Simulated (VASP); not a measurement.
# Neighbours in TiC, shell by shell

Khamrabaevite (TiC) (space group Fm3̄m, No. 225); a = 4.295 Å. The picture shows the structure after relaxing cell and atoms with PBEsol in VASP.

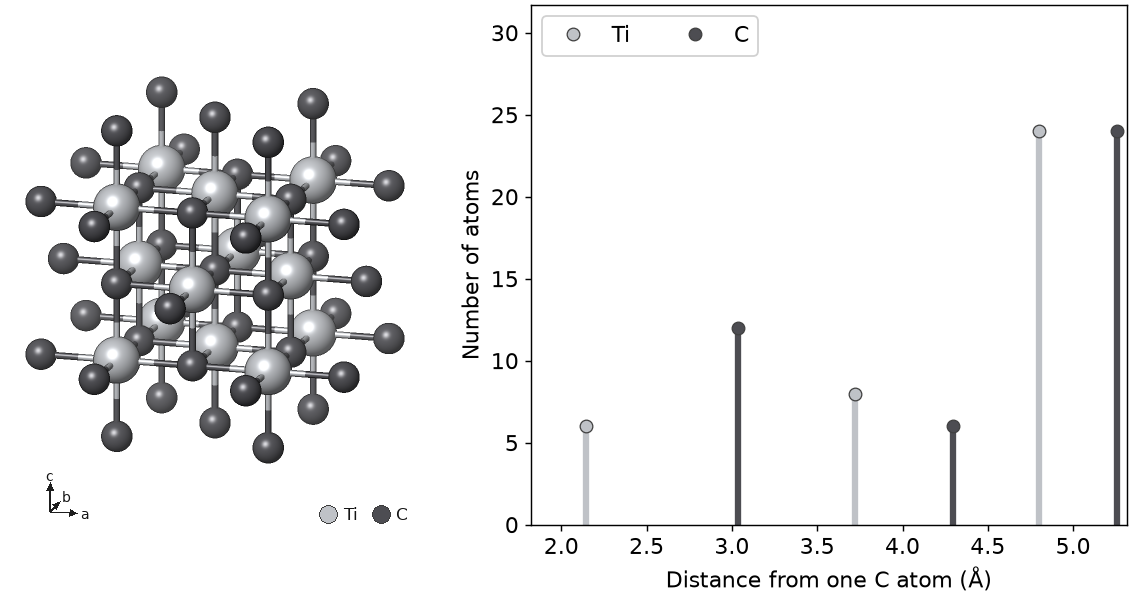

Counting outward from one C, the atoms come in shells: 6 Ti at 2.15 Å, 12 C at 3.04 Å, 8 Ti at 3.72 Å and 6 C at 4.29 Å. A pair distribution function has its peaks at these distances, each broadened by the atoms' motion. The nearest other C atoms lie 3.04 Å away, 1.41 times as far as the first shell.

| distance (Å) | element | atoms |
| --- | --- | --- |
| 2.147 | Ti | 6 |
| 3.037 | C | 12 |
| 3.719 | Ti | 8 |
| 4.295 | C | 6 |
| 4.801 | Ti | 24 |
| 5.260 | C | 24 |

Cost of the run (VASP, cell relaxation, PBEsol, TiC, 2 atoms, k-mesh 18×18×18, cutoff 520 eV): 44 s of wall time on 4 MPI ranks of Intel Xeon Platinum 8259CL at 2.50GHz (Skylake/Cascade Lake), shared host.
